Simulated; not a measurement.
# C3H5FO: one molecule under many settings

How do the results and run time of C3H5FO respond when the settings are drawn wide?

Method: the settings change from run to run; program: unnamed code, Gaussian basis.

## 1. The relaxed structure

An earlier PBE0-D4 in a triple-zeta def2 set relaxation fixed the geometry.

SMILES `CC1(F)CO1`, 10 atoms, charge 0, spin multiplicity 1.

Atoms are counted from 1 here; the program's logs count them from 0.

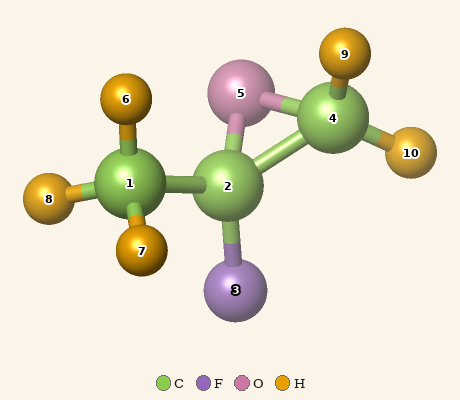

The structure; carbon green, fluorine purple, oxygen pink, hydrogen amber; atoms are numbered from 1 in the order of the file.

## 2. r2SCAN0/def2-SVP

This run has charge +1, multiplicity 2, coordinates scaled by 1.25, D3(BJ) with three-body dispersion.

in.yaml reads:

```yaml
crystal:
  periodic: [false, false, false]
  atoms:
    - {symbol: C, position_ang: [-1.020228, -1.208055, 0.012013]}
    - {symbol: C, position_ang: [0.380988, -0.062961, -0.430044]}
    - {symbol: F, position_ang: [1.605825, -0.886390, -1.278762]}
    - {symbol: C, position_ang: [0.884046, 1.426846, 0.477629]}
    - {symbol: O, position_ang: [0.008181, 1.486574, -1.092400]}
    - {symbol: H, position_ang: [-1.977719, -0.528480, 0.701879]}
    - {symbol: H, position_ang: [-0.564282, -2.242666, 0.773953]}
    - {symbol: H, position_ang: [-1.570657, -1.714177, -1.129609]}
    - {symbol: H, position_ang: [0.173475, 1.854295, 1.553515]}
    - {symbol: H, position_ang: [2.184245, 1.811264, 0.415576]}
basis:
  gaussian: {orbitals: def2-SVP}
total_charge: 1
magnetization: {spin_polarized: true, initial_magnetization: 1}
hamiltonian: {xc: {name: r2SCAN0}, dispersion: d3bjatm}
output: {forces: true}
```

Command:

```bash
$ dft run in.yaml --threads 4 --pin off --events-out ev --progress --plain --max-ram 10444MiB
```

Log:

```text
Functional definition: r2SCAN0
  name "r2SCAN0"
  cite "Bursch, Neugebauer, Ehlert & Grimme, J. Chem. Phys. 156, 134105 (2022) doi:10.1063/5.0086040"
  cite "Furness, Kaplan, Ning, Perdew & Sun, J. Phys. Chem. Lett. 11, 8208 (2020) doi:10.1021/acs.jpclett.0c02405"
  cite "Furness, Kaplan, Ning, Perdew & Sun, J. Phys. Chem. Lett. 11, 9248 (2020) doi:10.1021/acs.jpclett.0c03077"
  parent r2scan
  parameter a = 0.25
  parameter k0 = 0.174
  parameter k1 = 0.065
  parameter a1 = 4.9479
  exchange = (1 - a)*r2scan_x(k0 = k0, k1 = k1, a1 = a1) + a*exact_x
  correlation = r2scan_c
959 factors; integrals over basis functions are off by at most 8.7e-4 eV
mean field evaluation 1: about -7911.2561 eV, gradient 5.2e1 eV
mean field evaluation 2: about -7794.5352 eV, gradient 1.5e2 eV
mean field evaluation 4: about -7921.5555 eV, gradient 1.7e1 eV
mean field evaluation 8: about -7922.7926 eV, gradient 1.4e0 eV
mean field evaluation 16: about -7922.9326 eV, gradient 1.3e0 eV
mean field evaluation 32: about -7923.5407 eV, gradient 3.6e0 eV
mean field -7923.61213291 eV, -291.1873750671 hartree, gradient 2.0e-5 eV, S^2 0.785469; 2 other end points of the search recorded, 0 dependent functions left out
the calculation of the forces begins
reference -7923.61214037 eV, -291.1873753412 hartree; 20, 19 occupied and 75, 76 virtual orbitals, 959 factors
Total energy: -7923.66394747 eV, -291.1892792171 hartree
Atom 0 at    -1.020228    -1.208055     0.012013 Å, force    -1.214613    -0.528514    -0.193523 eV/Å
Atom 1 at     0.380988    -0.062961    -0.430044 Å, force     2.128441     0.304842     0.876868 eV/Å
Atom 2 at     1.605825    -0.886390    -1.278762 Å, force    -4.788004     3.695094     3.100389 eV/Å
Atom 3 at     0.884046     1.426846     0.477629 Å, force    -0.040186    -2.473825    -0.840895 eV/Å
Atom 4 at     0.008181     1.486574    -1.092400 Å, force     1.798689    -2.155670     2.703317 eV/Å
Atom 5 at    -1.977719    -0.528480     0.701879 Å, force     3.510921    -2.046305    -2.413938 eV/Å
Atom 6 at    -0.564282    -2.242666     0.773953 Å, force    -1.055846     3.789307    -2.666705 eV/Å
Atom 7 at    -1.570657    -1.714177    -1.129609 Å, force     2.158679     1.937621     3.783740 eV/Å
Atom 8 at     0.173475     1.854295     1.553515 Å, force     2.018094    -1.406511    -4.003767 eV/Å
Atom 9 at     2.184245     1.811264     0.415576 Å, force    -4.516175    -1.116038    -0.345485 eV/Å
Dipole moment:    -0.377535     0.475587     0.939220 e Å
```

Run time: 3.3 s. Hardware: 4 threads of Intel Xeon at 2.80GHz, shared host; peak memory 0.3 GiB.

Largest force 6.796 eV/Å, ⟨S²⟩ 0.785.

## 3. PBE0-DH/cc-pVTZ-DK

Options: multiplicity 3, the search for lower states set to full.

in.yaml reads:

```yaml
crystal:
  periodic: [false, false, false]
  atoms:
    - {symbol: C, position_ang: [-0.816183, -0.966444, 0.009610]}
    - {symbol: C, position_ang: [0.304791, -0.050369, -0.344035]}
    - {symbol: F, position_ang: [1.284660, -0.709112, -1.023010]}
    - {symbol: C, position_ang: [0.707237, 1.141476, 0.382103]}
    - {symbol: O, position_ang: [0.006545, 1.189259, -0.873920]}
    - {symbol: H, position_ang: [-1.582176, -0.422784, 0.561503]}
    - {symbol: H, position_ang: [-0.451426, -1.794132, 0.619162]}
    - {symbol: H, position_ang: [-1.256526, -1.371342, -0.903687]}
    - {symbol: H, position_ang: [0.138780, 1.483436, 1.242812]}
    - {symbol: H, position_ang: [1.747396, 1.449012, 0.332461]}
basis:
  gaussian: {orbitals: cc-pVTZ-DK}
magnetization: {spin_polarized: true, initial_magnetization: 2}
hamiltonian: {xc: {name: PBE0-DH}}
scf: {lower_state_search: full}
```

The command is unchanged.

Log:

```text
Functional definition: PBE0-DH
  name "PBE0-DH"
  cite "Brémond & Adamo, J. Chem. Phys. 135, 024106 (2011) doi:10.1063/1.3604569"
  cite "Perdew, Burke & Ernzerhof, Phys. Rev. Lett. 77, 3865 (1996) doi:10.1103/PhysRevLett.77.3865"
  parameter a = 1/2
  parameter c = 1/8
  exchange = (1 - a)*pbe_x + a*exact_x
  correlation = (1 - c)*pbe_c + c*(mp2_os + mp2_ss)
1283 factors; integrals over basis functions are off by at most 1.0e-3 eV
mean field evaluation 1: about -7938.2784 eV, gradient 3.1e1 eV
mean field evaluation 2: about -7938.4452 eV, gradient 3.1e1 eV
mean field evaluation 4: about -7942.3989 eV, gradient 7.2e0 eV
mean field evaluation 8: about -7942.6523 eV, gradient 9.8e-1 eV
mean field evaluation 16: about -7942.8488 eV, gradient 7.4e-2 eV
mean field evaluation 32: about -7942.6823 eV, gradient 6.5e-1 eV
mean field evaluation 64: about -7942.0120 eV, gradient 8.1e-1 eV
mean field evaluation 96: about -7942.7707 eV, gradient 1.1e0 eV
mean field evaluation 128: about -7942.8505 eV, gradient 3.2e-5 eV
mean field evaluation 160: about -7942.7995 eV, gradient 2.5e0 eV
mean field evaluation 192: about -7942.8505 eV, gradient 1.6e-3 eV
mean field evaluation 224: about -7942.8502 eV, gradient 4.2e-2 eV
mean field evaluation 256: about -7941.7681 eV, gradient 2.0e0 eV
mean field evaluation 288: about -7942.1052 eV, gradient 8.7e-1 eV
mean field -7942.85053784 eV, -291.8943734081 hartree, gradient 4.1e-6 eV, S^2 2.009317; 12 other end points of the search recorded, 0 dependent functions left out
5 core orbitals not correlated: weight in the atoms' cores, before any rotation towards them, 1.000 or more for the frozen orbitals, at most 0.000 for the correlated occupied ones
reference -7942.85055410 eV, -291.8943740056 hartree; 16, 14 occupied and 199, 201 virtual orbitals, 1283 factors
second order -31.75824888 eV of doubles, -0.00000000 eV of singles
Total energy: -7946.82033521 eV, -292.0402607706 hartree
Relativity: scalar
```

Wall time 30 s (4 threads of Intel Xeon at 2.80GHz, shared host); peak memory 0.7 GiB.

⟨S²⟩ 2.009.

## 4. wB97M-V/def2-mTZVP

Set apart from the defaults: density fitting with def2-universal-jkfit, a point charge of -1.00 e beside it, high accuracy.

Edit in.yaml of step 3 so:

```diff
@@ -14,5 +14,5 @@
 basis:
-  gaussian: {orbitals: cc-pVTZ-DK}
-magnetization: {spin_polarized: true, initial_magnetization: 2}
-hamiltonian: {xc: {name: PBE0-DH}}
-scf: {lower_state_search: full}
+  gaussian: {orbitals: def2-mTZVP, fitting: {mean_field: def2-universal-jkfit}, point_charges: [{charge: -1.00, position_ang: [4.419, 0.876, 0.698]}]}
+hamiltonian: {xc: {name: wB97M-V}}
+accuracy: high
+output: {forces: true}
```

Launched as before.

Log:

```text
Functional definition: wB97M-V
  name "wB97M-V"
  cite "Mardirossian & Head-Gordon, J. Chem. Phys. 144, 214110 (2016) doi:10.1063/1.4952647"
  cite "Becke, J. Chem. Phys. 107, 8554 (1997) doi:10.1063/1.475007"
  cite "Vydrov & Van Voorhis, J. Chem. Phys. 133, 244103 (2010) doi:10.1063/1.3521275"
  # Of w^i u^j: cxij and so on, Table III.
  parameter omega = 0.3/bohr
  parameter cx = 0.15
  parameter cx01 = 1.007
  parameter cx10 = 0.259
  parameter css00 = 0.443
  parameter css04 = -1.437
  parameter css10 = -4.535
  parameter css20 = -3.390
  parameter css43 = 4.278
  parameter cos00 = 1.000
  parameter cos10 = 1.358
  parameter cos20 = 2.924
  parameter cos21 = -8.812
  parameter cos60 = -1.390
  parameter cos61 = 9.142
  parameter b = 6.0
  parameter c = 0.01
  gx(w, u) = 1 - cx + cx01*u + cx10*w
  gss(w, u) = css00 + css04*u^4 + css10*w + css20*w^2 + css43*w^4*u^3
  gos(w, u) = cos00 + cos10*w + (cos20 + cos21*u)*w^2 + (cos60 + cos61*u)*w^6
  exchange = spin_sum(e_x_unif_sr(omega)*gx(b97_w, b97_u_x)) + cx*exact_x_sr(omega) + exact_x_lr(omega)
  correlation = spin_sum(e_c_pw_mod_same_spin*gss(b97_w, b97_u_same))
      + integral(e_c_pw_mod_opposite_spin*gos(b97_w_opposite, b97_u_opposite)) + vv10(b, c)
469 factors; integrals over basis functions are off by at most 1.6e0 eV
469 factors; integrals over basis functions are off by at most 7.6e-6 eV
mean field evaluation 1: about -7951.6521 eV, gradient 4.7e1 eV
mean field evaluation 2: about -7952.8905 eV, gradient 4.2e1 eV
mean field evaluation 4: about -7955.6958 eV, gradient 1.9e0 eV
mean field evaluation 8: about -7955.7133 eV, gradient 2.7e-2 eV
mean field evaluation 16: about -7955.7133 eV, gradient 1.0e-5 eV
mean field -7955.71332891 eV, -292.3670722612 hartree, gradient 3.5e-8 eV, S^2 0.000000; 0 other end points of the search recorded, 0 dependent functions left out
the calculation of the forces begins
reference -7955.71333342 eV, -292.3670724270 hartree; 20, 20 occupied and 95, 95 virtual orbitals, 469 factors
Total energy: -7955.71333342 eV, -292.3670724270 hartree
Atom 0 at    -0.816183    -0.966444     0.009610 Å, force    -0.168372    -0.129127     0.002220 eV/Å
Atom 1 at     0.304791    -0.050369    -0.344035 Å, force     0.350502     0.094128     0.294563 eV/Å
Atom 2 at     1.284660    -0.709112    -1.023010 Å, force    -0.005476    -0.248197    -0.204504 eV/Å
Atom 3 at     0.707237     1.141476     0.382103 Å, force     0.614484     0.111919     0.430382 eV/Å
Atom 4 at     0.006545     1.189259    -0.873920 Å, force    -0.625419     0.268281    -0.620764 eV/Å
Atom 5 at    -1.582176    -0.422784     0.561503 Å, force     0.015258    -0.005705    -0.007021 eV/Å
Atom 6 at    -0.451426    -1.794132     0.619162 Å, force    -0.004162     0.042881    -0.021079 eV/Å
Atom 7 at    -1.256526    -1.371342    -0.903687 Å, force    -0.018552    -0.012969     0.019135 eV/Å
Atom 8 at     0.138780     1.483436     1.242812 Å, force    -0.081942    -0.042249    -0.024205 eV/Å
Atom 9 at     1.747396     1.449012     0.332461 Å, force     0.175723    -0.186409     0.086358 eV/Å
Dipole moment:     0.133946     0.003464     0.530646 e Å
```

Run time: 12 s. Hardware: 4 threads of Intel Xeon at 2.80GHz, shared host; peak memory 0.49 GiB.

Largest force 0.921 eV/Å, dipole 2.63 D.

## 5. revPBE0/STO-3G

This run has atoms shaken by 0.08 Å, a grid of angular degree 47.

in.yaml reads:

```yaml
crystal:
  periodic: [false, false, false]
  atoms:
    - {symbol: C, position_ang: [-0.789842, -1.051508, 0.018386]}
    - {symbol: C, position_ang: [0.334667, 0.025083, -0.345355]}
    - {symbol: F, position_ang: [1.214228, -0.671999, -0.985407]}
    - {symbol: C, position_ang: [0.790982, 1.150188, 0.248406]}
    - {symbol: O, position_ang: [0.068101, 1.156876, -0.895168]}
    - {symbol: H, position_ang: [-1.573198, -0.528158, 0.548132]}
    - {symbol: H, position_ang: [-0.343996, -1.794085, 0.774413]}
    - {symbol: H, position_ang: [-1.182085, -1.308250, -0.859653]}
    - {symbol: H, position_ang: [0.155597, 1.641649, 1.011100]}
    - {symbol: H, position_ang: [1.716605, 1.544310, 0.412605]}
basis:
  gaussian: {orbitals: STO-3G, final_grid: {core_spheres: 20, valence_spheres: 16, degree: 47}}
hamiltonian: {xc: {name: revPBE0}}
```

Same command.

Log:

```text
Functional definition: revPBE0
  name "revPBE0"
  cite "Zhang & Yang, Phys. Rev. Lett. 80, 890 (1998) doi:10.1103/PhysRevLett.80.890"
  cite "Adamo & Barone, J. Chem. Phys. 110, 6158 (1999) doi:10.1063/1.478522"
  cite "Perdew, Burke & Ernzerhof, Phys. Rev. Lett. 77, 3865 (1996) doi:10.1103/PhysRevLett.77.3865"
  parameter a = 0.25
  parameter kappa = 1.245
  parameter beta = 0.06672455060314922
  exchange = (1 - a)*pbe_x(kappa = kappa, mu = beta*pi^2/3) + a*exact_x
  correlation = pbe_c(beta = beta)
432 factors; integrals over basis functions are off by at most 3.8e-5 eV
mean field evaluation 1: about -7842.3780 eV, gradient 2.4e1 eV
mean field evaluation 2: about -7842.6906 eV, gradient 2.3e1 eV
mean field evaluation 4: about -7843.9509 eV, gradient 8.9e-1 eV
mean field evaluation 8: about -7843.9521 eV, gradient 1.0e-2 eV
mean field -7843.95205351 eV, -288.2599211449 hartree, gradient 3.1e-5 eV, S^2 0.000000; 0 other end points of the search recorded, 0 dependent functions left out
reference -7843.95207131 eV, -288.2599217988 hartree; 20, 20 occupied and 10, 10 virtual orbitals, 432 factors
Total energy: -7843.95207131 eV, -288.2599217988 hartree
```

Wall time 0.45 s (4 threads of Intel Xeon at 2.80GHz, shared host).

## 6. SVWN5/6-31G*

Set apart from the defaults: charge -1, multiplicity 2, atoms shaken by 0.03 Å.

in.yaml reads:

```yaml
crystal:
  periodic: [false, false, false]
  atoms:
    - {symbol: C, position_ang: [-0.791422, -0.964334, -0.020134]}
    - {symbol: C, position_ang: [0.295531, 0.006740, -0.352865]}
    - {symbol: F, position_ang: [1.257974, -0.707336, -1.023276]}
    - {symbol: C, position_ang: [0.662064, 1.155573, 0.347482]}
    - {symbol: O, position_ang: [0.008520, 1.228966, -0.897786]}
    - {symbol: H, position_ang: [-1.565463, -0.364537, 0.500464]}
    - {symbol: H, position_ang: [-0.431505, -1.774717, 0.666879]}
    - {symbol: H, position_ang: [-1.241723, -1.354620, -0.842149]}
    - {symbol: H, position_ang: [0.190389, 1.522404, 1.229645]}
    - {symbol: H, position_ang: [1.794653, 1.476203, 0.377218]}
basis:
  gaussian: {orbitals: "6-31G*"}
total_charge: -1
magnetization: {spin_polarized: true, initial_magnetization: 1}
hamiltonian: {xc: {name: SVWN5}}
```

Launched as before.

Log:

```text
Functional definition: SVWN5
  name "SVWN5"
  cite "Dirac, Proc. Camb. Phil. Soc. 26, 376 (1930) doi:10.1017/S0305004100016108"
  cite "Slater, Phys. Rev. 81, 385 (1951) doi:10.1103/PhysRev.81.385"
  cite "Vosko, Wilk & Nusair, Can. J. Phys. 58, 1200 (1980) doi:10.1139/p80-159"
  exchange = slater_x
  correlation = vwn5_c
980 factors; their error is unknown
mean field evaluation 1: about -7883.4060 eV, gradient 3.5e1 eV
mean field evaluation 2: about -7869.7425 eV, gradient 6.5e1 eV
mean field evaluation 4: about -7887.6020 eV, gradient 1.4e1 eV
mean field evaluation 8: about -7889.1494 eV, gradient 6.3e-1 eV
mean field evaluation 16: about -7889.0712 eV, gradient 1.6e-2 eV
mean field evaluation 32: about -7888.9433 eV, gradient 1.1e0 eV
mean field -7889.07115298 eV, -289.9180174676 hartree, gradient 1.2e-5 eV, S^2 0.750775; 8 other end points of the search recorded, 0 dependent functions left out
reference -7889.07117147 eV, -289.9180181470 hartree; 21, 20 occupied and 64, 65 virtual orbitals, 980 factors
Total energy: -7889.07117147 eV, -289.9180181470 hartree
```

It took 1.2 s on 4 threads of Intel Xeon at 2.80GHz, shared host.

⟨S²⟩ 0.751.

## 7. BLYP/def2-TZVP

This run has atoms shaken by 0.15 Å.

in.yaml reads:

```yaml
crystal:
  periodic: [false, false, false]
  atoms:
    - {symbol: C, position_ang: [-0.762248, -1.120252, 0.103819]}
    - {symbol: C, position_ang: [0.201823, 0.057119, -0.141132]}
    - {symbol: F, position_ang: [1.332865, -0.835551, -1.061197]}
    - {symbol: C, position_ang: [0.720863, 1.163399, 0.643148]}
    - {symbol: O, position_ang: [-0.087625, 1.302346, -1.079086]}
    - {symbol: H, position_ang: [-1.746759, -0.547530, 0.516738]}
    - {symbol: H, position_ang: [-0.227427, -1.867114, 0.856197]}
    - {symbol: H, position_ang: [-1.056170, -1.392073, -0.948909]}
    - {symbol: H, position_ang: [0.135760, 1.588220, 1.302781]}
    - {symbol: H, position_ang: [1.845458, 1.182502, 0.430055]}
basis:
  gaussian: {orbitals: def2-TZVP}
hamiltonian: {xc: {name: BLYP}}
output: {forces: true}
```

Same command.

Log:

```text
Functional definition: BLYP
  name "BLYP"
  cite "Becke, Phys. Rev. A 38, 3098 (1988) doi:10.1103/PhysRevA.38.3098"
  cite "Lee, Yang & Parr, Phys. Rev. B 37, 785 (1988) doi:10.1103/PhysRevB.37.785"
  parameter beta = 0.0042
  parameter a = 0.04918
  parameter b = 0.132
  parameter c = 0.2533
  parameter d = 0.349
  exchange = b88_x(beta = beta)
  correlation = lyp_c(a = a, b = b, c = c, d = d)
1067 factors; their error is unknown
mean field evaluation 1: about -7944.9158 eV, gradient 6.4e1 eV
mean field evaluation 2: about -7935.4022 eV, gradient 9.0e1 eV
mean field evaluation 4: about -7953.0425 eV, gradient 1.7e1 eV
mean field evaluation 8: about -7953.6121 eV, gradient 1.3e-1 eV
mean field evaluation 16: about -7953.5650 eV, gradient 1.1e-2 eV
mean field -7953.56499636 eV, -292.2881224961 hartree, gradient 4.9e-6 eV, S^2 0.000000; 0 other end points of the search recorded, 0 dependent functions left out
the calculation of the forces begins
reference -7953.56532138 eV, -292.2881344405 hartree; 20, 20 occupied and 165, 165 virtual orbitals, 1067 factors
Total energy: -7953.56532138 eV, -292.2881344405 hartree
Atom 0 at    -0.762248    -1.120252     0.103819 Å, force    -0.974135     2.598836     0.726815 eV/Å
Atom 1 at     0.201823     0.057119    -0.141132 Å, force     0.101956    -0.242088    -4.279047 eV/Å
Atom 2 at     1.332865    -0.835551    -1.061197 Å, force    -1.111739     1.759270     1.951836 eV/Å
Atom 3 at     0.720863     1.163399     0.643148 Å, force     3.878052    -3.291752    -6.890472 eV/Å
Atom 4 at    -0.087625     1.302346    -1.079086 Å, force     1.338809    -3.037966     4.918011 eV/Å
Atom 5 at    -1.746759    -0.547530     0.516738 Å, force     1.860930    -1.652536    -0.243945 eV/Å
Atom 6 at    -0.227427    -1.867114     0.856197 Å, force    -1.475758     1.197118    -1.763349 eV/Å
Atom 7 at    -1.056170    -1.392073    -0.948909 Å, force     0.426443    -0.737290     1.180317 eV/Å
Atom 8 at     0.135760     1.588220     1.302781 Å, force    -2.515074     2.495582     3.517192 eV/Å
Atom 9 at     1.845458     1.182502     0.430055 Å, force    -1.529485     0.910826     0.882643 eV/Å
Dipole moment:    -0.218472     0.050060     0.830985 e Å
```

Run time: 1.2 s. Hardware: 4 threads of Intel Xeon at 2.80GHz, shared host.

Largest force 8.565 eV/Å, dipole 4.13 D.

## 8. PBE-QIDH/pcseg-2

Set apart from the defaults: atoms shaken by 0.03 Å, a point charge of 2.00 e beside it.

in.yaml reads:

```yaml
crystal:
  periodic: [false, false, false]
  atoms:
    - {symbol: C, position_ang: [-0.819167, -1.004099, 0.033523]}
    - {symbol: C, position_ang: [0.339639, -0.105856, -0.290809]}
    - {symbol: F, position_ang: [1.313874, -0.769507, -1.024812]}
    - {symbol: C, position_ang: [0.710879, 1.104326, 0.390582]}
    - {symbol: O, position_ang: [-0.009984, 1.139309, -0.859267]}
    - {symbol: H, position_ang: [-1.555730, -0.427301, 0.579705]}
    - {symbol: H, position_ang: [-0.435796, -1.812375, 0.589633]}
    - {symbol: H, position_ang: [-1.258651, -1.355331, -0.817942]}
    - {symbol: H, position_ang: [0.143923, 1.488491, 1.222767]}
    - {symbol: H, position_ang: [1.723742, 1.455030, 0.333717]}
basis:
  gaussian: {orbitals: pcseg-2, point_charges: [{charge: 2.00, position_ang: [5.343, -0.555, 0.298]}]}
hamiltonian: {xc: {name: PBE-QIDH}}
```

Same command.

Log:

```text
Functional definition: PBE-QIDH
  name "PBE-QIDH"
  cite "Brémond, Sancho-García, Pérez-Jiménez & Adamo, J. Chem. Phys. 141, 031101 (2014) doi:10.1063/1.4890314"
  cite "Perdew, Burke & Ernzerhof, Phys. Rev. Lett. 77, 3865 (1996) doi:10.1103/PhysRevLett.77.3865"
  parameter a = 3^(-1/3)
  parameter c = 1/3
  exchange = (1 - a)*pbe_x + a*exact_x
  correlation = (1 - c)*pbe_c + c*(mp2_os + mp2_ss)
1308 factors; integrals over basis functions are off by at most 9.3e-4 eV
mean field evaluation 1: about -7935.3796 eV, gradient 4.1e1 eV
mean field evaluation 2: about -7935.5655 eV, gradient 4.1e1 eV
mean field evaluation 4: about -7938.8162 eV, gradient 5.7e0 eV
mean field evaluation 8: about -7938.8788 eV, gradient 4.5e-1 eV
mean field evaluation 16: about -7938.8791 eV, gradient 1.8e-4 eV
mean field -7938.87908212 eV, -291.7484251025 hartree, gradient 2.4e-6 eV, S^2 0.000000; 0 other end points of the search recorded, 0 dependent functions left out
5 core orbitals not correlated: weight in the atoms' cores, before any rotation towards them, 1.000 or more for the frozen orbitals, at most 0.000 for the correlated occupied ones
reference -7938.87909507 eV, -291.7484255785 hartree; 15, 15 occupied and 200, 200 virtual orbitals, 1308 factors
second order -29.60703715 eV of doubles, -0.00000000 eV of singles
Total energy: -7948.74810746 eV, -292.1111050941 hartree
```

Run time: 3 s. Hardware: 4 threads of Intel Xeon at 2.80GHz, shared host; peak memory 0.53 GiB.

(Part 1 of 2 ends here.)
